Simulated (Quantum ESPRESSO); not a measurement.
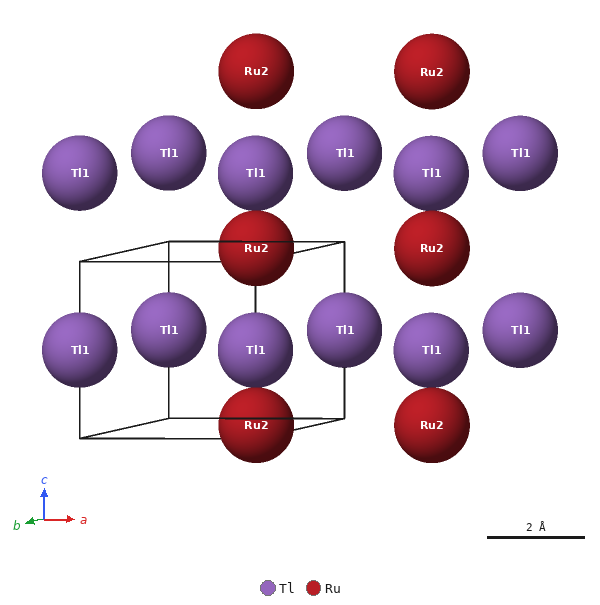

Figure 1. The structure (spheres-only view of the cell of the calculation, repeated 2 × 1 × 2, seen at an oblique angle; atoms are numbered from 1 in the order of the input). An atom can appear more than once, as a periodic image.

# TlRu: relaxation of cell and atoms

System: TlRu (2 atoms in the cell).
Method: Kohn-Sham DFT of a periodic cell, PBEsol, PseudoDojo 0.4.1 SR LDA standard, no spin polarisation (Quantum ESPRESSO 7.5).

The structure was made by swapping elements on the sites of another compound; it need not be a known phase.

**Input**
```python
import numpy as np
from ase.calculators.espresso import Espresso, EspressoProfile
from ase.io import read

atoms = read('TlRu.xyz')

input_data = {
    'control': {'calculation': 'scf', 'prefix': 'pwscf', 'outdir': './tmp', 'tprnfor': True, 'tstress': True, 'disk_io': 'low'},
    'system': {'ecutwfc': 88.0, 'nbnd': 22, 'input_dft': 'pbesol', 'occupations': 'smearing', 'smearing': 'mv', 'degauss': 0.01469973},
    'electrons': {'conv_thr': 4e-10, 'electron_maxstep': 120, 'mixing_beta': 0.5, 'mixing_ndim': 4, 'diagonalization': 'paro'},
}
pseudopotentials = {'Ru': 'Ru.upf', 'Tl': 'Tl.upf'}
profile = EspressoProfile(command='pw.x', pseudo_dir='pseudo')
dft = Espresso(profile=profile, input_data=input_data, pseudopotentials=pseudopotentials, kpts=(6, 6, 5), koffset=(1, 1, 1))
atoms.calc = dft

from ase.optimize import BFGS
from ase.filters import FrechetCellFilter
done = BFGS(FrechetCellFilter(atoms), trajectory='opt.traj').run(fmax=0.02, steps=30)
print('converged', done)
print('cell (A)', np.round(atoms.cell.cellpar(), 5))
print(f'energy {atoms.get_potential_energy():.8f} eV')
print('forces (eV/A)')
print(np.round(atoms.get_forces(), 6))
print('stress (eV/A^3, Voigt)')
print(np.round(atoms.get_stress(), 8))
print(f'Fermi level {dft.get_fermi_level():.4f} eV')
```

**File TlRu.xyz**
```
2
Lattice="3.6584518000 0.0000000000 0.0000000000 -1.8292259000 3.1683122000 0.0000000000 0.0000000000 0.0000000000 3.7152154200" Properties=species:S:1:pos:R:3 pbc="T T T"
Tl     0.0000000000      0.0000000000      1.8576077100
Ru     1.8292259183      1.0561040561      0.0000000000
```

Hardware: 1 thread of Intel Xeon @ 2.50GHz (Skylake/Cascade Lake), 16 GiB of memory available, shared host.

Launched with:
```bash
OMP_NUM_THREADS=1 python run.py
```

**Log**
```
Step          Energy          fmax
BFGS:    0    -4402.398902        1.670348
BFGS:    1    -4402.489820        1.329587
BFGS:    2    -4402.596110        1.175267
BFGS:    3    -4402.611601        0.824199
BFGS:    4    -4402.650778        0.651736
BFGS:    5    -4402.806416        1.650817
BFGS:    6    -4402.830776        2.347793
BFGS:    7    -4402.950864        1.415365
BFGS:    8    -4403.065226        0.573187
BFGS:    9    -4403.095431        0.150122
BFGS:   10    -4403.096053        0.008563
converged True
cell (A) [  3.07645   3.07645   4.30177  90.       90.      120.     ]
energy -4403.09605308 eV
forces (eV/A)
[[ 0.  0.  0.]
 [-0. -0.  0.]]
stress (eV/A^3, Voigt)
[-8.6310e-05 -8.6310e-05  4.8571e-04 -0.0000e+00  0.0000e+00 -0.0000e+00]
Fermi level 17.8524 eV
```

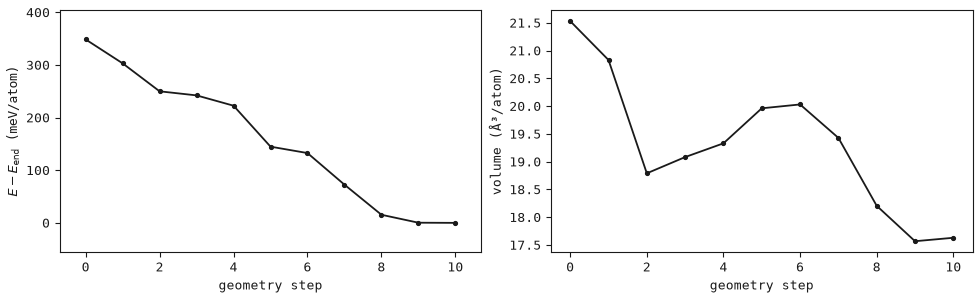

Figure 2. Progress of the relaxation, step by step (steps are counted from 0).

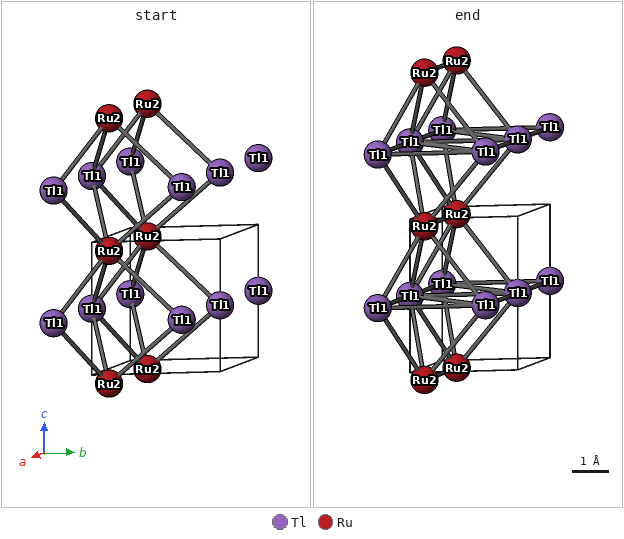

Figure 3. Before (left) and after (right) the relaxation, at one scale (ball-and-stick view of the cell of the calculation, repeated 2 × 1 × 2, seen slightly off an axis). After 10 geometry steps the energy has fallen by 349 meV per atom. All forces vanish by symmetry, so only the cell relaxes. The atoms keep their places relative to the cell (all moves are under 0.005 Å). Cell: a = b 3.658 → 3.076 Å (−15.9 %), c 3.715 → 4.302 Å (+15.8 %). Volume −18.1 %. Among the contacts that change: Ru2–Ru2 3.658 → 3.076 Å, Tl1–Tl1 3.658 → 3.076 Å, Tl1–Ru2 2.813 → 2.789 Å. Among the angles that change: Tl1–Ru2–Tl1 82.7° → 100.9°, Ru2–Tl1–Ru2 82.7° → 100.9°, Tl1–Ru2–Tl1 81.1° → 66.9°. The space group stays P-6m2 (No. 187). (Atoms are counted from 1 in the order of the input.)

**Results in brief**

```tsv
quantity	value
outcome	converged
space group (tolerance 0.01 Å)	P-6m2 (187)
electrons treated	29
free energy	−4403.0964 eV
Fermi energy	17.852 eV
gap on the k-point mesh	none (metallic)
pressure	−0.02 GPa
final volume	35.26 Å³
largest force (length of the vector) at the end	under 0.001 eV/Å
final cell	a = 3.076 Å, b = 3.076 Å, c = 4.302 Å, α = 90.00°, β = 90.00°, γ = 120.00°
wall time	18 min
peak memory	0.1 GiB
```

**Notes**

Settings chosen away from the usual ones: mixing_ndim set to 4; diagonalization set to paro; kshift set to [1, 1, 1]. Further notes kept with the run: potentials made for another functional. Points of doubt noted for this run: coarse mesh; potentials made for another functional. Spin–orbit coupling is left out, which matters for Tl.
